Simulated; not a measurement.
## Atomic calculation, with input and output: Re⁴⁺

- system: Re⁴⁺ (Z = 75, 71 electrons) in the configuration [Xe] 4f13 5d4 (high spin).
- method: scalar-relativistic Kohn-Sham, BLYP, spin-polarised, spherical densities, finite nucleus (the in-house radial solver)

### Input
```
Z 75
configuration [Xe] 4f13 5d4
relativity scalar-relativistic
functional b88,lyp
spin polarised
nucleus finite rms 5.3698 fm
c 137.035999084
```

Energies in input and log are in hartree, lengths in bohr (the nuclear radius in fm).

Hardware: 1 CPU thread, shared host.

### Log
```
1s      1   1.0000       -2634.91043887
2s      1   1.0000        -458.61068948
2p      1   3.0000        -400.60260854
3s      1   1.0000        -107.83245522
3p      1   3.0000         -90.72156719
3d      1   5.0000         -71.28601874
4s      1   1.0000         -24.15093025
4p      1   3.0000         -18.52114708
4d      1   5.0000         -11.45286382
4f      1   7.0000          -3.59647929
5s      1   1.0000          -4.96739424
5p      1   3.0000          -3.50715697
5d      1   4.0000          -1.80453757
1s      2   1.0000       -2634.91062194
2s      2   1.0000        -458.59947879
2p      2   3.0000        -400.59360362
3s      2   1.0000        -107.80515436
3p      2   3.0000         -90.69359515
3d      2   5.0000         -71.26044550
4s      2   1.0000         -24.09740448
4p      2   3.0000         -18.46974364
4d      2   5.0000         -11.40117769
4f      2   6.0000          -3.53879914
5s      2   1.0000          -4.87322456
5p      2   3.0000          -3.39925384
5d      2   0.0000          -1.69423336
Etot -16685.480436112735
Ekin 18433.039836096512
Encl -41154.27602704256
Eh 6365.166177262906
Exc -329.41042242959674
err 3.559650171931207e-09
it 16
```

### Orbitals

```
orbital  occupation  energy (eV)  ⟨r⟩ (bohr)  outer maximum (bohr)
1s down           1     −71699.6     0.01804                0.0112
  1s up           1     −71699.6     0.01804                0.0112
  2s up           1     −12479.4     0.07623                0.0645
2s down           1     −12479.1     0.07623                0.0645
  2p up           3     −10901.0     0.06834                0.0530
2p down           3     −10900.7     0.06834                0.0530
  3s up           1      −2934.3      0.1975                 0.182
3s down           1      −2933.5      0.1974                 0.182
  3p up           3      −2468.7      0.1979                 0.180
3p down           3      −2467.9      0.1979                 0.180
  3d up           5      −1939.8      0.1793                 0.147
3d down           5      −1939.1      0.1792                 0.147
  4s up           1     −657.180      0.4398                 0.412
4s down           1     −655.724      0.4398                 0.412
  4p up           3     −503.986      0.4673                 0.432
4p down           3     −502.587      0.4673                 0.433
  4d up           5     −311.648      0.4973                 0.442
4d down           5     −310.242      0.4973                 0.442
  5s up           1     −135.170       1.017                 0.928
5s down           1     −132.607       1.012                 0.925
  4f up           7      −97.865      0.5647                 0.413
4f down           6      −96.296      0.5629                 0.413
  5p up           3      −95.435       1.165                  1.04
5p down           3      −92.498       1.162                  1.04
  5d up           4      −49.104       1.545                  1.31
5d down           0      −46.102       1.569                  1.31
```

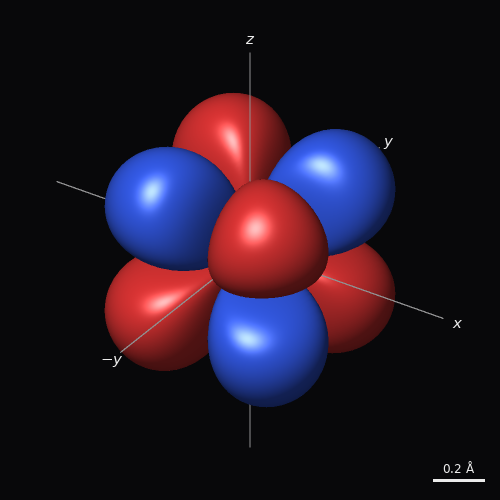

**Figure 1.** One occupied orbital of down spin is shown. The surface of constant |ψ| that holds about 95 % of the electron is drawn, blue where ψ is positive and red where it is negative. The radial function comes from the spherical calculation and is multiplied by a real spherical harmonic; the overall sign is chosen so that the largest lobe of P(r) is positive; at the scalar-relativistic level it is the large component. It is 4f(xyz) of down spin. It has the three coordinate planes as nodes and no radial node. The maximum of P² lies at 0.413 bohr, ⟨r⟩ = 0.563 bohr, 90 % of the charge lies within 0.916 bohr, and the eigenvalue is −96.3 eV, with 6 electrons in the shell for this spin.

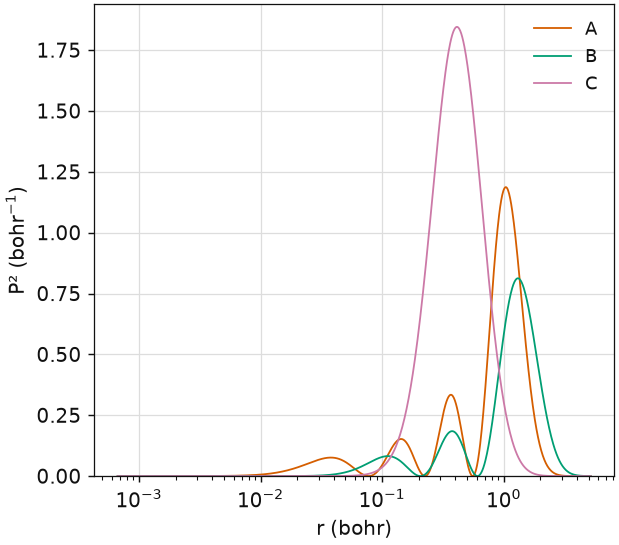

**Figure 2.** The radial probability densities P² of 4f up, 5d up and 5p up. A is 5p up; B is 5d up; C is 4f up. 4f up: outer maximum at 0.413 bohr, ⟨r⟩ = 0.565 bohr, 0 nodes, eigenvalue −97.9 eV; 5p up: outer maximum at 1.04 bohr, ⟨r⟩ = 1.17 bohr, 3 nodes, eigenvalue −95.4 eV; 5d up: outer maximum at 1.31 bohr, ⟨r⟩ = 1.55 bohr, 2 nodes, eigenvalue −49.1 eV.

### Summary

- outcome: converged
- total energy: −16685.4804 hartree
- kinetic energy: 18433.0398 hartree
- electron–nucleus energy: −41154.2760 hartree
- Hartree energy: 6365.1662 hartree
- exchange–correlation energy: −329.410422 hartree
- radius at density 0.001 e/bohr³: 3.18 bohr
- SCF iterations: 16

Run time: the run behind this took 0.31 s of wall time on one thread (processor not recorded).
